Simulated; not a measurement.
# The sulfur atom (triplet): from Hartree-Fock to the top rungs, aug-cc-pVDZ, part 2 of 2

Gaussian basis; aug-cc-pVDZ, core rule «outside noble gas», up to 5 orbitals frozen.

## (11) CASSCF and MRCISD+Q, 6 electrons in 4 orbitals

Input file in.yaml:

```yaml
crystal:
  periodic: [false, false, false]
  atoms:
    - {symbol: S, position_ang: [0.000000, 0.000000, 0.000000]}
basis:
  gaussian: {orbitals: aug-cc-pVDZ}
magnetization: {spin_polarized: false, initial_magnetization: 2}
correlation: {method: fic_mrcisd_q, electrons: outside_noble_gas, active_space: {window: {electrons: 6, orbitals: 4}, shells: [{species: S, l: s, shell: 3}, {species: S, l: p, shell: 3}]}}
```

Command:

```
$ dft run in.yaml --threads 1 --pin off --events-out ev --progress --plain --max-ram 2393MiB
```

The program printed, shortened:

```text
Functional definition: HF
  name "HF"
  cite "Fock, Z. Phys. 61, 126 (1930) doi:10.1007/BF01340294"
  parent pbe
[...]
215 factors; integrals over basis functions are off by at most 3.9e-8 eV
[...]
mean field -10816.37101537 eV, -397.4943032152 hartree, gradient 8.4e-7 eV, S^2 2.000000; 3 other end points of the search recorded, 0 dependent functions left out
reference -10816.37101537 eV, -397.4943032152 hartree; 9, 7 occupied and 18, 20 virtual orbitals, 215 factors
state -10816.37101537 eV, -397.4943032152 hartree
contracted CI cycle   1: correlation 0.00000000 eV, 0.0000000000 hartree, residual 1.27e1 eV
contracted CI cycle   2: correlation -2.91798477 eV, -0.1072339625 hartree, residual 2.04e0 eV
contracted CI cycle   3: correlation -3.01101590 eV, -0.1106527933 hartree, residual 3.35e-1 eV
contracted CI cycle   4: correlation -3.01364860 eV, -0.1107495434 hartree, residual 6.61e-2 eV
contracted CI cycle   5: correlation -3.01374033 eV, -0.1107529144 hartree, residual 1.22e-2 eV
contracted CI cycle   6: correlation -3.01374370 eV, -0.1107530380 hartree, residual 2.03e-3 eV
contracted CI cycle   7: correlation -3.01374379 eV, -0.1107530416 hartree, residual 3.62e-4 eV
state -10816.37101537 eV, -397.4943032152 hartree; corrected -10819.57172906 eV, -397.6119272740 hartree
Total energy: -10819.57172906 eV, -397.6119272740 hartree
Checks for a lower state left out: starts, orbital_swaps
```

Wall time 0.33 s (1 thread of Arm Neoverse V1, shared host).

From the report: 2 determinants; active occupations 2.00, 2.00, 1.00, 1.00.

## (12) CASSCF and MRCISD+Q(relaxed), 6 electrons in 4 orbitals

Input file in.yaml:

```yaml
crystal:
  periodic: [false, false, false]
  atoms:
    - {symbol: S, position_ang: [0.000000, 0.000000, 0.000000]}
basis:
  gaussian: {orbitals: aug-cc-pVDZ}
magnetization: {spin_polarized: false, initial_magnetization: 2}
correlation: {method: fic_mrcisd_q_relaxed, electrons: outside_noble_gas, active_space: {window: {electrons: 6, orbitals: 4}, shells: [{species: S, l: s, shell: 3}, {species: S, l: p, shell: 3}]}}
```

Same command.

The program printed, shortened:

```text
Functional definition: HF
  name "HF"
  cite "Fock, Z. Phys. 61, 126 (1930) doi:10.1007/BF01340294"
  parent pbe
[...]
215 factors; integrals over basis functions are off by at most 3.9e-8 eV
[...]
mean field -10816.37101537 eV, -397.4943032152 hartree, gradient 8.4e-7 eV, S^2 2.000000; 3 other end points of the search recorded, 0 dependent functions left out
reference -10816.37101537 eV, -397.4943032152 hartree; 9, 7 occupied and 18, 20 virtual orbitals, 215 factors
state -10816.37101537 eV, -397.4943032152 hartree
contracted CI cycle   1: correlation 0.00000000 eV, 0.0000000000 hartree, residual 1.27e1 eV
contracted CI cycle   2: correlation -2.91798477 eV, -0.1072339625 hartree, residual 2.04e0 eV
contracted CI cycle   3: correlation -3.01101590 eV, -0.1106527933 hartree, residual 3.35e-1 eV
contracted CI cycle   4: correlation -3.01364860 eV, -0.1107495434 hartree, residual 6.61e-2 eV
contracted CI cycle   5: correlation -3.01374033 eV, -0.1107529144 hartree, residual 1.22e-2 eV
contracted CI cycle   6: correlation -3.01374370 eV, -0.1107530380 hartree, residual 2.03e-3 eV
contracted CI cycle   7: correlation -3.01374379 eV, -0.1107530416 hartree, residual 3.62e-4 eV
state -10816.37101537 eV, -397.4943032152 hartree; corrected -10819.57172906 eV, -397.6119272740 hartree
Total energy: -10819.57172906 eV, -397.6119272740 hartree
Checks for a lower state left out: starts, orbital_swaps
```

Wall time 0.36 s (1 thread of Arm Neoverse V1, shared host).

From the report: 2 determinants; active occupations 2.00, 2.00, 1.00, 1.00.

## (13) CASSCF and NEVPT4(SD), 6 electrons in 4 orbitals

Input file in.yaml:

```yaml
crystal:
  periodic: [false, false, false]
  atoms:
    - {symbol: S, position_ang: [0.000000, 0.000000, 0.000000]}
basis:
  gaussian: {orbitals: aug-cc-pVDZ}
magnetization: {spin_polarized: false, initial_magnetization: 2}
correlation: {method: fic_nevpt4_sd, electrons: outside_noble_gas, active_space: {window: {electrons: 6, orbitals: 4}, shells: [{species: S, l: s, shell: 3}, {species: S, l: p, shell: 3}]}}
```

Launched as before.

The program printed:

```text
Functional definition: HF
  name "HF"
  cite "Fock, Z. Phys. 61, 126 (1930) doi:10.1007/BF01340294"
  parent pbe
  exchange = exact_x
  correlation = 0
215 factors; integrals over basis functions are off by at most 3.9e-8 eV
mean field evaluation 1: about -10816.1935 eV, gradient 4.3e0 eV
mean field evaluation 2: about -10816.1935 eV, gradient 4.3e0 eV
mean field evaluation 4: about -10816.3704 eV, gradient 3.1e-1 eV
mean field evaluation 8: about -10816.3710 eV, gradient 4.4e-6 eV
mean field evaluation 16: about -10816.3710 eV, gradient 6.6e-2 eV
mean field evaluation 32: about -10816.3710 eV, gradient 1.2e-3 eV
mean field -10816.37101537 eV, -397.4943032152 hartree, gradient 8.4e-7 eV, S^2 2.000000; 3 other end points of the search recorded, 0 dependent functions left out
reference -10816.37101537 eV, -397.4943032152 hartree; 9, 7 occupied and 18, 20 virtual orbitals, 215 factors
state -10816.37101537 eV, -397.4943032152 hartree
state -10816.37101537 eV, -397.4943032152 hartree; corrected -10819.48694778 eV, -397.6088116193 hartree
Total energy: -10819.48694778 eV, -397.6088116193 hartree
Checks for a lower state left out: starts, orbital_swaps
```

Run time: 0.33 s. Hardware: 1 thread of Arm Neoverse V1, shared host.

From the report: 2 determinants; active occupations 2.00, 2.00, 1.00, 1.00.

## (14) CASSCF and NEVPT2, 6 electrons in 4 orbitals

Input file in.yaml:

```yaml
crystal:
  periodic: [false, false, false]
  atoms:
    - {symbol: S, position_ang: [0.000000, 0.000000, 0.000000]}
basis:
  gaussian: {orbitals: aug-cc-pVDZ}
magnetization: {spin_polarized: false, initial_magnetization: 2}
correlation: {method: sc_nevpt2, electrons: outside_noble_gas, active_space: {window: {electrons: 6, orbitals: 4}, shells: [{species: S, l: s, shell: 3}, {species: S, l: p, shell: 3}]}}
```

Same command.

The program printed:

```text
Functional definition: HF
  name "HF"
  cite "Fock, Z. Phys. 61, 126 (1930) doi:10.1007/BF01340294"
  parent pbe
  exchange = exact_x
  correlation = 0
215 factors; integrals over basis functions are off by at most 3.9e-8 eV
mean field evaluation 1: about -10816.1935 eV, gradient 4.3e0 eV
mean field evaluation 2: about -10816.1935 eV, gradient 4.3e0 eV
mean field evaluation 4: about -10816.3704 eV, gradient 3.1e-1 eV
mean field evaluation 8: about -10816.3710 eV, gradient 4.4e-6 eV
mean field evaluation 16: about -10816.3710 eV, gradient 6.6e-2 eV
mean field evaluation 32: about -10816.3710 eV, gradient 1.2e-3 eV
mean field -10816.37101537 eV, -397.4943032152 hartree, gradient 8.4e-7 eV, S^2 2.000000; 3 other end points of the search recorded, 0 dependent functions left out
reference -10816.37101537 eV, -397.4943032152 hartree; 9, 7 occupied and 18, 20 virtual orbitals, 215 factors
state -10816.37101537 eV, -397.4943032152 hartree
state -10816.37101537 eV, -397.4943032152 hartree; corrected -10818.77030454 eV, -397.5824754658 hartree
Total energy: -10818.77030454 eV, -397.5824754658 hartree
Checks for a lower state left out: starts, orbital_swaps
```

It took 0.15 s on 1 thread of Arm Neoverse V1, shared host.

From the report: 2 determinants; active occupations 2.00, 2.00, 1.00, 1.00.

## (15) How many determinants matter

Natural occupations of the CASSCF valence state about the gap (report; correlated orbitals 1 to 4): 2.000, 2.000, 1.000, 1.000. The count of effectively unpaired electrons, Σ n²(2 − n)², is 2.00; a single determinant of this spin has 2.

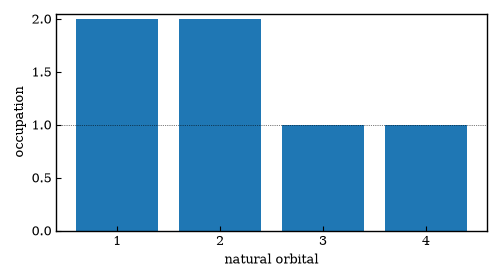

Natural occupations of the CASSCF valence state.

## (16) Misses and costs

The yardstick is RCCSDTQ, where the cluster series has nearly closed. Rows without a time come out of other runs: HF, MP2 and CCSD of CCSD(T), CCSDT of CCSDT(Q), CASSCF and MRCISD of the multireference runs.

```
                   method  energy from the lowest RHF (meV)  from RCCSDTQ (meV)    time
                      RHF                               0.0             +3179.4        
                      UHF                            -120.7             +3058.7        
                     RMP2                           -2592.4              +587.0        
                     UMP2                           -2566.5              +612.9        
                     CISD                           -3028.5              +150.9  0.96 s
                    RCCSD                           -3105.3               +74.1        
                    UCCSD                           -3109.1               +70.3        
                 RCCSD(T)                           -3162.4               +17.0  0.39 s
                 UCCSD(T)                           -3163.4               +16.0  0.36 s
                  BCCD(T)                           -3162.7               +16.7  0.48 s
                   RCCSDT                           -3174.8                +4.6        
                   UCCSDT                           -3175.3                +4.1        
                   CISDTQ                           -3177.9                +1.5   2.6 s
                RCCSDT(Q)                           -3178.7                +0.7   3.3 s
                UCCSDT(Q)                           -3179.0                +0.4   2.9 s
                  RCCSDTQ                           -3179.4                   0    12 s
           CASSCF valence                               0.0             +3179.4        
           NEVPT2 valence                           -2399.3              +780.1  0.15 s
       NEVPT4(SD) valence                           -3115.9               +63.5  0.33 s
           MRCISD valence                           -3013.7              +165.7        
         MRCISD+Q valence                           -3200.7               -21.3  0.33 s
MRCISD+Q(relaxed) valence                           -3200.7               -21.3  0.36 s
```

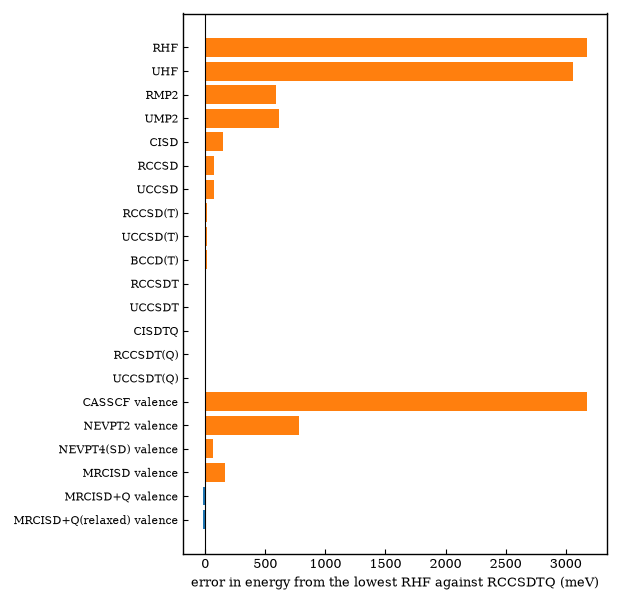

Error of each method against RCCSDTQ.

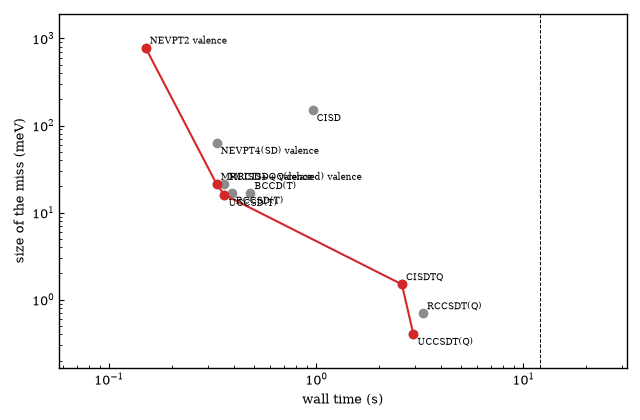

Miss against cost. Red marks the levels that no quicker level drawn beats (of those quicker than the yardstick), and the dashed line is the time of RCCSDTQ. Times are from a shared host. Runs this short are mostly start-up, so their order is noise.

## (17) What came out

The summary covers parts 1 to 2.

```
                         quantity                                                                                                                   value
     RCCSDTQ below the RHF energy                                                                                                              -3.1794 eV
                RMP2 from RCCSDTQ                                                                                                              +587.0 meV
                UMP2 from RCCSDTQ                                                                                                              +612.9 meV
               RCCSD from RCCSDTQ                                                                                                               +74.1 meV
            RCCSD(T) from RCCSDTQ                                                                                                               +17.0 meV
            UCCSD(T) from RCCSDTQ                                                                                                               +16.0 meV
           RCCSDT(Q) from RCCSDTQ                                                                                                                +0.7 meV
           UCCSDT(Q) from RCCSDTQ                                                                                                                +0.4 meV
      NEVPT2 valence from RCCSDTQ                                                                                                              +780.1 meV
  NEVPT4(SD) valence from RCCSDTQ                                                                                                               +63.5 meV
    MRCISD+Q valence from RCCSDTQ                                                                                                               -21.3 meV
levels within 1 kcal/mol (43 meV)  RCCSD(T), UCCSD(T), BCCD(T), RCCSDT, UCCSDT, CISDTQ, RCCSDT(Q), UCCSDT(Q), MRCISD+Q valence, MRCISD+Q(relaxed) valence
                    T1 diagnostic                                                                                                                   0.015
   effectively unpaired electrons                                                                                                                    2.00
```

What this shows: RCCSD(T) lands +17.0 meV from the yardstick (0.5 % of the correlation energy). One determinant dominates. Of the multireference levels listed MRCISD+Q valence comes nearest in total energy (-21.3 meV), which doesn't show that its space is the better one. These misses are within one basis, not against nature; the frozen cores of restricted and unrestricted runs differ, which can shift their rows.
